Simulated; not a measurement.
# SrZrS3 (Pnma): a many-body input that goes wrong, and its mend

What is wrong with this input for SrZrS3 (Pnma)?

Program: an electronic-structure code. Level of theory: G0W0 on LDA, plane waves, PAW. Results are calculated unless marked as measured.

**1. Set-up**

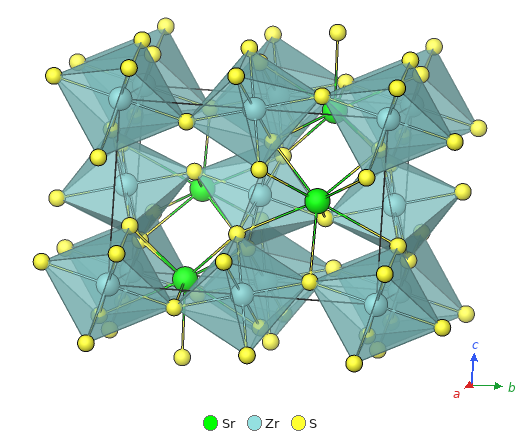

The starting structure, seen slightly off an axis (strontium green, zirconium light teal, sulfur yellow). Some periodic images of atoms are drawn too.

Geometry: measured lattice cell, ions relaxed with LDA; the structure entry is the Materials Project's. The runs that relaxed it are not among those shown. The default PAW set here is soft_2. Its files were made with PBE.

**2. First try**

The input, input.yaml:

```yaml
crystal:
  lattice:
    - [7.103, 0.0, 0.0]
    - [0.0, 9.758, 0.0]
    - [0.0, 0.0, 6.731]
  atoms:
    - { symbol: Sr, position: [0.0807734878, 0.25, 0.4749540424] }
    - { symbol: Sr, position: [0.4192265122, 0.75, 0.9749540424] }
    - { symbol: Sr, position: [0.5807734878, 0.25, 0.0250459576] }
    - { symbol: Sr, position: [0.9192265122, 0.75, 0.5250459576] }
    - { symbol: Zr, position: [0.0, 0.0, 0.0] }
    - { symbol: Zr, position: [0.5, 0.0, 0.5] }
    - { symbol: Zr, position: [0.5, 0.5, 0.5] }
    - { symbol: Zr, position: [0.0, 0.5, 0.0] }
    - { symbol: S, position: [0.5196191056, 0.75, 0.4027317532] }
    - { symbol: S, position: [0.9803808944, 0.25, 0.9027317532] }
    - { symbol: S, position: [0.0196191056, 0.75, 0.0972682468] }
    - { symbol: S, position: [0.4803808944, 0.25, 0.5972682468] }
    - { symbol: S, position: [0.3026785416, 0.0502321797, 0.1933251528] }
    - { symbol: S, position: [0.1973214584, 0.9497678203, 0.6933251528] }
    - { symbol: S, position: [0.8026785416, 0.4497678203, 0.3066748472] }
    - { symbol: S, position: [0.6973214584, 0.5502321797, 0.8066748472] }
    - { symbol: S, position: [0.3026785416, 0.4497678203, 0.1933251528] }
    - { symbol: S, position: [0.1973214584, 0.5502321797, 0.6933251528] }
    - { symbol: S, position: [0.8026785416, 0.0502321797, 0.3066748472] }
    - { symbol: S, position: [0.6973214584, 0.9497678203, 0.8066748472] }
kpoints:
  mp_grid: { grid: [2, 2, 2] }
hamiltonian:
  xc: lda
scf:
  occupations: { method: fixed }
gw:
  n_empty_bands: 758
  ecut_chi: 10
  qp_bands: [v4, c4]
  qp_kpoints: band_edges
  screening: { model: contour_deformation }
```

On the command line:

```console
dft run input.yaml --threads 3 --pin off --max-ram 92160MiB --backend cuda --events-out ev --progress --plain --runs-dir out --devices 1 --max-vram 13GiB
```

Numbers of over 12 decimals in the logs are rounded to 6 here.

The program printed:

```text
GPUs: using 1 of 1 available (devices: 1).
Engine: dft, x86_64-unknown-linux-gnu
Pseudopotentials: kind: paw
Pseudopotential: Sr, paw, valence charge 10, recommended cutoff 420 eV (normal), Sr.paw
Pseudopotential: Zr, paw, valence charge 12, recommended cutoff 420 eV (normal), Zr.paw
Pseudopotential: S, paw, valence charge 6, recommended cutoff 420 eV (normal), S.paw
Functional definition: SPW92
  exchange = slater_x
  correlation = pw_c
device memory: the entry about to start is reckoned to put 5.1 GiB on a device that reports 51.6 GiB free (of which the cap on the GPU budget leaves the run 13.0 GiB)
GPU FFT provider: cuFFT
GPU libraries: cuBLAS 13.8.2, cuFFT 12.4.0, cuSOLVER 12.3.4
Crystal: 20 atoms, lattice volume = 466.533 Å³
Basis set: ecut = 420 eV, 9129 PW (Γ)
Bands: 100, of which v1, the nominal top of the filled ones, is band 80 counted from 1 (79 counted from 0)
Symmetry: 8 space group operations
Space group: Pnma (ITA 62), of the structure as read, at distance tolerance 7.8e-5 Å
k-points: 8
Non-local potential: Sr, projectors of the file, l = 0: 3, l = 1: 2, l = 2: 2
Non-local potential: Zr, projectors of the file, l = 0: 3, l = 1: 2, l = 2: 2, l = 3: 2
Non-local potential: S, projectors of the file, l = 0: 2, l = 1: 2, l = 2: 2
PAW form: soft (Blöchl's): semilocal exchange-correlation on the pseudo side does not see the compensation charge
PAW frozen core: Sr, regenerated for the run's functional, and the local potential with it (the file was generated under x = pbe(κ = 0.804, μ = 0.219515), c = pbe(β = 0.066725))
PAW frozen core: Zr, regenerated for the run's functional, and the local potential with it (the file was generated under x = pbe(κ = 0.804, μ = 0.219515), c = pbe(β = 0.066725))
PAW frozen core: S, regenerated for the run's functional, and the local potential with it (the file was generated under x = pbe(κ = 0.804, μ = 0.219515), c = pbe(β = 0.066725))
PAW one-centre angular grid: Sr, 110 points (default); XC on 64 Gauss nodes
PAW one-centre angular grid: Zr, 590 points (default); XC on 64 Gauss nodes
PAW one-centre angular grid: S, 110 points (default); XC on 64 Gauss nodes
Initial density: superposition of atomic densities (neutral atoms: chi_scale 0, normalization atom), corrected by the library's trained network
Initial wavefunctions: pseudopotential atomic-orbital guess
GPU buffer pool allocated for 155520 grid points (all kernels)
GPU transforms: local potential and band sums: pruned to the plane-wave sphere, on 48×72×45
Functional: x = slater, c = lda
SCF iter   1: F=—  HF=-40558.786402 eV  |F-HF|=—  |Δ(HF+E_count)|=         —  Δρ=6.21e-3  dr2=2.18e-1  ethr=1.77e-3  ⟨swp⟩=5.0  Hψ=3173  notcnv=0  defer=117
preconditioner: auto → Resta (q_TF=auto, 2.283 Å⁻¹)  ε∞=4.6  [insulator: Δε(μ)=0.938 eV  Ē_g=9.890 eV  n_scr=98 (ndim 8)  ℏωp=18.8 eV  f_vac=0.002  ε∞_Penn≈4.6]
SCF iter   2: F=—  HF=-40558.744320 eV  |F-HF|=—  |Δ(HF+E_count)|=   4.21e-2  Δρ=2.87e-3  dr2=2.49e-2  ethr=1.36e-4  ⟨swp⟩=2.2  Hψ=1233  notcnv=0  defer=141
SCF iter   3: F=—  HF=-40558.739336 eV  |F-HF|=—  |Δ(HF+E_count)|=   4.98e-3  Δρ=1.24e-3  dr2=5.78e-3  ethr=1.56e-5  ⟨swp⟩=2.2  Hψ=808  notcnv=0  defer=140
SCF iter   4: F=—  HF=-40558.738243 eV  |F-HF|=—  |Δ(HF+E_count)|=   1.09e-3  Δρ=1.44e-4  dr2=9.48e-5  ethr=3.61e-6  ⟨swp⟩=2.2  Hψ=1225  notcnv=0  defer=138
SCF iter   5: F=—  HF=-40558.738256 eV  |F-HF|=—  |Δ(HF+E_count)|=   1.34e-5  Δρ=2.83e-5  dr2=4.14e-6  ethr=5.93e-8  ⟨swp⟩=2.2  Hψ=1313  notcnv=0  defer=101
SCF iter   6: F=—  HF=-40558.738258 eV  |F-HF|=—  |Δ(HF+E_count)|=   1.48e-6  Δρ=6.40e-6  dr2=2.81e-7  ethr=2.59e-9  ⟨swp⟩=2.5  Hψ=1233  notcnv=0  defer=101
SCF iter   7: F=-40558.738258 eV  HF=-40558.738258 eV  |F-HF|=2.13e-8  |Δ(HF+E_count)|=   7.91e-8  Δρ=1.99e-6  dr2=3.63e-8  ethr=6.25e-11  ⟨swp⟩=16.0  Hψ=4075  notcnv=0
SCF 1 converged in 7 iterations: F = -40558.738258 eV  dr2 = 3.63e-8
[...]
device memory: the entry about to start is reckoned to put 6.1 GiB (of the 6.2 GiB reckoned in all, the device holds 0.2 GiB already) on a device that reports 51.4 GiB free (of which the cap on the GPU budget leaves the run 12.8 GiB)
NSCF: frozen V_eff on 8 k-points
[...]
device memory: the entry about to start is reckoned to put 8.9 GiB on a device that reports 51.0 GiB free (of which the cap on the GPU budget leaves the run 13.0 GiB)
NSCF: frozen V_eff on 8 k-points
G₀W₀ screening: q 1/8
[... further progress lines ...]
SCF converged after 7 iterations
Free energy (F): -40558.738258 eV
Harris-Foulkes:  -40558.738258 eV  (|F-HF|=2.13e-8)
Internal energy: -40558.738258 eV  (E = F + TS)
E sigma→0 (E₀):  -40558.738258 eV
Fermi energy:    6.990864 eV
--- Per-component energies (eV) ---
  E_band       = -980.310762
  E_kinetic    = 3607.242523
  E_local      = -7416.336731  (includes V_loc(G=0)·N_el)
  E_nonlocal   = 1501.823741
  E_hartree    = 2185.016110
  E_xc         = -2492.023399
  E_vxc        = -2473.631267  (∫ρ·V_xc dr)
  E_paw        = -28607.601624  (= ΣΔE_a)
  E_vpaw       = -569.444718  (= ΣTr[D̂ρ^β])
  E_aug_tail   = 0.000101  (compensation charges beyond the density's cutoff)
  E_ewald      = -9341.355494
  E_core_change = 4.496516  (= ΣΔE_core)
  E_smearing   = -0.000000  (= −TS)
  E_closure    = -0.000000  (closes the sum)
  Σ components = -40558.738258   (vs F -40558.738258, Δ=0.00e0)
--- Band table (eV; the first three rows and the last of 8) ---
  k-point 0: bands = [... 76 lower, 6.7514, 6.9490, 6.9554, 6.9909, 8.0409, 8.0819, 8.1760, 8.3174, ... 16 higher]
  k-point 1: bands = [... 76 lower, 6.3534, 6.3534, 6.5714, 6.5714, 9.0792, 9.0792, 9.0817, 9.0817, ... 16 higher]
  k-point 2: bands = [... 76 lower, 6.6842, 6.6842, 6.7397, 6.7397, 8.2106, 8.2106, 8.9098, 8.9098, ... 16 higher]
  k-point 7: bands = [... 76 lower, 6.4745, 6.4745, 6.4745, 6.4745, 8.9922, 8.9922, 8.9922, 8.9922, ... 16 higher]
--- G₀W₀: contour deformation, 7 samples at zero and on the imaginary axis and 1 off it, 8 q-points, 758 empty bands' worth ---
  eigenvalues of the whole cell's RPA ε∞ on this k-mesh (on a slab, of 1 + 4πα/V) = 13.5267, 14.2770, 16.7142; static W/v taken at q = 0 is 0.066335
  bands read: the sum over 838 bands ends inside a degenerate multiplet in 2 slots, whose members it reads at an even weight; the widest, k=6: bands 837 to 840 (counted from 1) at 2/4 each
  gw.qp_kpoints: band_edges: 8 of 8 stored k-points solved, in 1 pass; an edge of the gap read off the rows below is read off those points alone
    ik  band        ε_KS         Σx   Σc(E_QP)       V_xc       Z   E_QP_lin       E_QP  E_QP is
     0    77      6.7514   -18.1336     2.7144   -15.5916  0.7752     6.9230     6.9239  root
     0    78      6.9490   -18.2434     2.5801   -15.8708  0.7799     7.1554     7.1565  root
     0    79      6.9554   -18.1854     2.5741   -15.8176  0.7796     7.1606     7.1617  root
     0    80      6.9909   -18.1316     2.4839   -15.8694  0.7823     7.2114     7.2126  root
     0    81      8.0409    -9.7241    -3.7160   -14.9731  0.7761     9.6497     9.5739  root
     0    82      8.0819   -10.0630    -3.6207   -15.1693  0.7745     9.6424     9.5675  root
     0    83      8.1760    -9.5335    -3.9673   -15.0240  0.7712     9.7844     9.6992  root
     0    84      8.3174    -9.8866    -3.9762   -15.4433  0.7699     9.9866     9.8980  root
     1    77      6.3534   -17.4825     2.7401   -14.9146  0.7676     6.5247     6.5256  root
     1    78      6.3534   -17.4825     2.7401   -14.9146  0.7676     6.5247     6.5256  root
     1    79      6.5714   -17.5635     2.7046   -15.0329  0.7708     6.7446     6.7455  root
     1    80      6.5714   -17.5635     2.7046   -15.0329  0.7708     6.7446     6.7455  root
     1    81      9.0792    -9.4830    -4.1526   -15.0816  0.7647    10.6133    10.5253  root
     1    82      9.0792    -9.4830    -4.1526   -15.0816  0.7647    10.6133    10.5253  root
[...]
7    80      6.4745   -17.4479     2.7230   -14.9030  0.7683     6.6516     6.6525  root
     7    81      8.9922   -10.5297    -3.8130   -15.7773  0.7645    10.5055    10.4267  root
     7    82      8.9922   -10.5297    -3.8130   -15.7773  0.7645    10.5055    10.4267  root
     7    83      8.9922   -10.5297    -3.8130   -15.7773  0.7645    10.5055    10.4267  root
     7    84      8.9922   -10.5297    -3.8130   -15.7773  0.7645    10.5055    10.4267  root
```

Elapsed: 62 s, on 1 × NVIDIA H100 80GB HBM3 (shared by 6 runs) with 3 threads of AMD EPYC 7R13 (Zen 3), shared host; peak memory 2.7 GiB; 1.8 min of CPU time.

**What went wrong?**

The run ended normally, though the input holds a fault or crude settings.

The fault: screening cutoff of 10 eV. Nearly all local fields and short-range correlation are left out.

It printed a gap of 2.35 eV, which is an artefact of the settings.

**3. A better input**

Now the one-shot GW correction: screening in the RPA, then the self-energy of the levels asked for.

input.yaml, as its differences from that of step 2:

```diff
@@ -33,4 +33,4 @@
 gw:
-  n_empty_bands: 758
-  ecut_chi: 10
+  n_empty_bands: 647
+  ecut_chi: 72
   qp_bands: [v4, c4]
```

The program printed:

```text
GPUs: using 1 of 1 available (devices: 1).
[...]
GPU FFT provider: cuFFT
GPU libraries: cuBLAS 13.8.2, cuFFT 12.4.0, cuSOLVER 12.3.4
Crystal: 20 atoms, lattice volume = 466.533 Å³
Basis set: ecut = 420 eV, 9129 PW (Γ)
Bands: 100, of which v1, the nominal top of the filled ones, is band 80 counted from 1 (79 counted from 0)
[... 1 set-up line as in the run before ...]
[...]
k-points: 8
[...]
GPU buffer pool allocated for 155520 grid points (all kernels)
[...]
SCF iter   1: F=—  HF=-40558.786402 eV  |F-HF|=—  |Δ(HF+E_count)|=         —  Δρ=6.21e-3  dr2=2.18e-1  ethr=1.77e-3  ⟨swp⟩=5.0  Hψ=3173  notcnv=0  defer=117
[...]
SCF iter   7: F=-40558.738258 eV  HF=-40558.738258 eV  |F-HF|=2.13e-8  |Δ(HF+E_count)|=   7.91e-8  Δρ=1.99e-6  dr2=3.63e-8  ethr=6.25e-11  ⟨swp⟩=16.0  Hψ=4075  notcnv=0
SCF 1 converged in 7 iterations: F = -40558.738258 eV  dr2 = 3.63e-8
[...]
0    77      6.7514   -18.1336     2.4112   -15.5916  0.7227     6.6201     6.6207  root
     0    78      6.9490   -18.2434     2.2718   -15.8708  0.7275     6.8478     6.8481  root
     0    79      6.9554   -18.1854     2.2666   -15.8176  0.7272     6.8539     6.8542  root
     0    80      6.9909   -18.1316     2.1740   -15.8694  0.7297     6.9024     6.9027  root
     0    81      8.0409    -9.7241    -4.4556   -14.9731  0.7417     8.8600     8.8344  root
     0    82      8.0819   -10.0630    -4.3449   -15.1693  0.7382     8.8664     8.8433  root
     0    83      8.1760    -9.5335    -4.6928   -15.0240  0.7365     9.0020     8.9737  root
     0    84      8.3174    -9.8866    -4.7369   -15.4433  0.7340     9.1680     9.1372  root
[...]
7    81      8.9922   -10.5297    -4.4918   -15.7773  0.7241     9.7719     9.7480  root
     7    82      8.9922   -10.5297    -4.4918   -15.7773  0.7241     9.7719     9.7480  root
     7    83      8.9922   -10.5297    -4.4918   -15.7773  0.7241     9.7719     9.7480  root
     7    84      8.9922   -10.5297    -4.4918   -15.7773  0.7241     9.7719     9.7480  root
[key lines of the parts left out:]
SCF converged after 7 iterations
Free energy (F): -40558.738258 eV
Fermi energy:    6.990864 eV
```

Wall time 52 s (1 × NVIDIA H100 80GB HBM3 (shared by 6 runs) with 3 threads); peak memory 2.8 GiB.

This step gave:

| Quantity | Value |
| --- | --- |
| bands summed | 727 |
| RPA ε∞ on this mesh (eigenvalues) | 12.22, 12.87, 15.10 |
| plane waves in the screening matrix | 649 |
| q-points in the mesh | 8 |
| G0W0 gap on the mesh | 1.932 eV |
| k of the valence top | 0, 0, 0 |
| k of the conduction bottom | 0, 0, 0 |
| starting gap on the mesh | 1.050 eV |
| Z at the valence top | 0.7297 |
| Z at the conduction bottom | 0.7417 |
| least direct G0W0 gap on the computed points | 1.932 eV |

The gap on the mesh goes from 1.05 eV to 1.93 eV, a correction of +0.88 eV. Between the two edge states, bare exchange in place of the xc potential would open the gap by 7.51 eV, and correlation takes back 6.63 eV.

**4. Results**

| Property | Result |
| --- | --- |
| first try | converged after 62 s |
| better run | G0W0 gap on the mesh 1.93 eV (2×2×2 mesh, 647 empty bands, screening to 72 eV) |

**Reading.** The second run differs in: empty bands and screening cutoff (eV). Bands and cutoff are finite, so the gap is not at the basis limit. The miss can reach some tenths of an eV and take either sign; the mesh is an error of its own. The 2×2×2 mesh is coarse for this cell (its supercell is 13 Å along the shortest edge). The RPA ε∞ on it, from the LDA start, is 12.22, 12.87 and 15.10; such meshes misread the long-range screening, most where the gap is narrow. The many-body steps are scalar-relativistic: spin-orbit coupling is not in them.

[Paths, hosts, dates, memory and timing lines, banners, echoed tables and standing remarks are left out of the program output.]

[Logs are printed without paths, hosts, clocks, repeated set-up lines and the standing remarks that a program may print on its own settings, such as how far it seeks lower states.]

[Runs of the session that timed out or met a known fault of the program may be left out.]

[Cells called generated may have been cut or substituted from an entry of the Crystallography Open Database or the Materials Project.]

[Hosts, paths, dates, database ids (printed as entryN), source tags and the programs' standing remarks are cut or masked in the printed files.]
